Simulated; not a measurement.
# Ti2Ga3: unfolded bands, part 2 of 2

How much of the parent's band structure survives the superstructure in Ti2Ga3?

DFT, r2SCAN, plane-wave PAW, default files, scalar-relativistic.

So far: The starting structure; Effective bands.

### Step 2. Effective bands (continued)

The intensity has structure finer than the step of the table below, so its rows give means over 2 eV, whole bins alone (the curve runs from -16.9 to 1.38 eV). Peaks (eV: height): Ga K-beta valence -2.2: 100.0; Ga K-beta valence, E along x -2.3: 83.2; Ga K-beta valence, E along y -2.3: 83.2; Ga K-beta valence, E along z -2.0: 135; Ga L3-N1 -6.8: 100.0.

Shapes are the site's partial DOS without matrix elements, which overweights lines from ligand s bands. The intensity by emission energy less the core level's binding energy, zero at the Fermi level; means over each step; values in % of the unpolarised maximum:

| emission energy less the core level's binding energy (eV) | Ga K-beta valence | Ga K-beta valence, E along x | Ga K-beta valence, E along y | Ga K-beta valence, E along z | Ga L3-N1 | Ti L-alpha |
| --- | --- | --- | --- | --- | --- | --- |
| -14 | 3.66 | 3.89 | 3.89 | 3.20 | 4.09 | 0.455 |
| -12 | 6.35 | 6.89 | 6.89 | 5.28 | 12.5 | 0.223 |
| -10 | 17.0 | 19.1 | 19.1 | 12.7 | 53.5 | 0.833 |
| -8 | 30.8 | 35.5 | 35.5 | 21.4 | 86.6 | 3.44 |
| -6 | 41.0 | 43.5 | 43.5 | 36.1 | 88.6 | 7.82 |
| -4 | 68.8 | 63.5 | 63.5 | 79.3 | 49.7 | 14.6 |
| -2 | 93.6 | 78.4 | 78.4 | 124 | 29.5 | 61.3 |
| 0 | 44.2 | 38.6 | 38.6 | 54.2 | 11.6 | 53.9 |

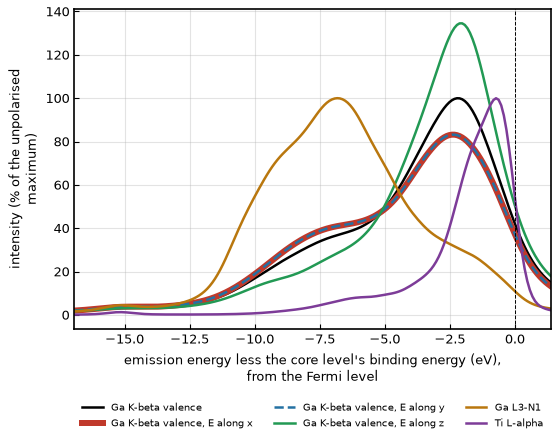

Intensity against emission energy less the core level's binding energy.

Shapes are the site's partial DOS without matrix elements, which overweights lines from ligand s bands. Emission peaks, by row:

| line | energy (eV) | height (%) |
| --- | --- | --- |
| Ga K-beta valence | -2.2 | 100 |
| Ga K-beta valence, E along x | -2.35 | 83.19 |
| Ga K-beta valence, E along y | -2.35 | 83.19 |
| Ga K-beta valence, E along z | -2.05 | 134.6 |
| Ga L3-N1 | -6.8 | 100 |
| Ti L-alpha | -0.7 | 100 |

The spectra weight each projected shell by its atomic cross section (Dirac–Hartree–Slater) and angular factor, for linear light with the analyser at 0° from the polarisation. Broadening, on top of any smearing of the DOS itself: a Gaussian of 0.2 eV and a Lorentzian of 0.1 eV plus 0.03 times the binding energy (full widths), Fermi edge at 300 K. Curves are cut 10 eV under the photon energy, above any shell that the free atom's threshold puts out of reach, or at the lower edge of the window: 11.2 eV at 21.2 eV, 16.9 eV at 40.8 eV, 16.9 eV at 100 eV, 16.9 eV at 1486.7 eV and 16.9 eV at 9251.7 eV. A star in tables and legends marks shells that hold the states left over by the projection (0.3 % of the filled ones), a stand-in for orbitals that the files don't project on. Dipole terms alone, which is rough above 3 keV; no background, satellites or final-state effects.

How the area divides among the shells (%):

| shell | 21.2 eV | 40.8 eV | 100 eV | 1486.7 eV | 9251.7 eV |
| --- | --- | --- | --- | --- | --- |
| Ga 4s | 0.3 | 2.3 | 0.9 | 5.8 | 60.8 |
| Ga 4p | 26.9 | 1.5 | 0.2 | 3.6 | 8.0 |
| Ga 3d | 0.0 | 33.6 | 85.4 | 89.0 | 25.8 |
| Ti 4s | 1.0 | 0.6 | 0.2 | 0.7 | 5.2 |
| Ti 3d | 71.6 | 62.0 | 13.3 | 0.9 | 0.2 |

Cross sections used, in Mb an electron:

| shell | 21.2 eV | 40.8 eV | 100 eV | 1486.7 eV | 9251.7 eV |
| --- | --- | --- | --- | --- | --- |
| Ga 4s | 0.0091 | 0.067 | 0.038 | 5.8e-4 | 1.2e-5 |
| Ga 4p | 0.35 | 0.035 | 0.0097 | 2.1e-4 | 1.3e-6 |
| Ga 3d | - | 0.40 | 0.81 | 0.0015 | 1.2e-6 |
| Ti 4s | 0.081 | 0.061 | 0.022 | 2.3e-4 | 3.3e-6 |
| Ti 3d | 2.5 | 2.0 | 0.44 | 9.2e-5 | 4.2e-8 |

States with weight above 0.08 nearest the zero at Γ of the zone, within the window kept, -8.9 to 2.4 eV (levels that the program groups as degenerate share a row):

| E (eV) | weight, total |
| --- | --- |
| -1.49 | 0.17 |
| -0.37 | 0.24 |
| 1.29 | 0.10 |
| 1.82 | 0.20 |
| 1.87 | 0.61 |

States with weight above 0.08 nearest the zero at X of the zone, within the window kept, -8.9 to 2.4 eV (levels that the program groups as degenerate share a row):

| E (eV) | weight, total |
| --- | --- |
| -3.55 | 0.44 |
| -2.41 | 0.14 |
| -1.43 | 0.67 |
| -1.43 | 0.10 |
| -1.18 | 0.09 |
| -1.00 | 0.22 |
| 0.80 | 0.18 |
| 0.80 | 0.35 |

States with weight above 0.08 nearest the zero at U of the zone, within the window kept, -8.9 to 2.4 eV (levels that the program groups as degenerate share a row):

| E (eV) | weight, total |
| --- | --- |
| -5.10 | 0.19 |
| -1.91 | 0.28 |
| -1.81 | 0.38 |
| -1.40 | 0.48 |
| -1.07 | 0.11 |
| -0.07 | 0.19 |
| 0.68 | 0.14 |
| 0.99 | 0.16 |
| 1.14 | 0.13 |
| 1.98 | 0.12 |

States with weight above 0.08 nearest the zero at K of the zone, within the window kept, -8.9 to 2.4 eV (levels that the program groups as degenerate share a row):

| E (eV) | weight, total |
| --- | --- |
| -1.72 | 0.43 |
| -1.51 | 0.13 |
| -1.28 | 0.08 |
| -1.06 | 0.23 |
| -1.00 | 0.14 |
| -0.85 | 0.22 |
| -0.61 | 0.12 |
| 1.67 | 0.10 |
| 1.81 | 0.14 |
| 1.83 | 0.10 |

At the Fermi level the DOS is 5.96 states/eV a cell, and on the broadened curves Ti 3d holds 76 % of the total there.

### Step 3. Results

| Property | Result |
| --- | --- |
| least gap of the main run, on its meshes and path | under 0.05 eV or none |
| weight of the stored levels near the edges (6 eV each way at most) held by levels of under half a state | 93 %, in 20.0 levels a point |
| strongest listed peak within 13 eV of the zero, at 1486.7 eV | 2.0 eV binding, mostly Ga 4p |
| strongest listed peak within 13 eV of the zero, at 21.2 eV | 0.7 eV binding, mostly Ti 3d |
| Ti 3d centre of the filled part | -1.92 eV (3.0 states an atom) |

In words: In Ti2Ga3, 0 % of the unfolded weight of the stored levels near the edges (6 eV each way at most) lies in levels of weight 0.8 or more, which follow one band of the small cell, and 93 % in levels under 0.5; close or degenerate levels can share a band's weight without a visible splitting, and the cell has no clear gap on its mesh. At 21.2 eV the valence spectrum has its highest listed peaks within 10.8 eV at 0.7 eV (Ti 3d), 1.1 eV (Ti 3d) and 1.6 eV (Ti 3d). At 1486.7 eV the valence spectrum has its highest listed peaks within 13 eV at 1.7 eV (Ga 4p), 2.0 eV (Ga 4p), 5.9 eV (Ga 4s), 6.5 eV (Ga 4s) and 7.2 eV (Ga 4s), and the deeper Ga 3d line at 15.2 eV is higher still (without the spin–orbit splitting that a measurement shows). The shell named is the one with most of the intensity, cross sections included, not always the one with most states there. In the main run, from 1486.7 eV towards hard X-rays the Ga 4s share grows by 55 points, as its cross section falls more slowly with photon energy than those of the shells it gains on. Semilocal functionals put filled localised shells such as Ga 3d too near the top of the filled states. The small cell is a construct: the lattice that results if the sites told apart by the superstructure are taken as alike. No such crystal need exist. Point labels of the unfolded spectra are those of the small cell's ideal zone; band tables of other cells use their own zones, and a strained cell shifts the points a little. In an ordered cell, fractional weights come from the new period, which folds the small cell's bands onto each other and mixes them.

Measured cost: 50 s on 4 threads of AMD EPYC 9R14 (Zen 4), shared host (SCF, states at listed k-points, bands and DOS, r2SCAN, Ti2Ga3, 10 atoms, k-mesh 6×6×8, cutoff 500 eV, dense mesh 8×8×12).

[Hosts, paths, dates, database ids (printed as entryN), source tags and the programs' standing remarks are cut or masked in the printed files.]

[Maps of the electrostatic potential energy from the program leave out the sawtooth potential of an applied field or a dipole correction, so their vacuum need not be flat; work functions include it.]
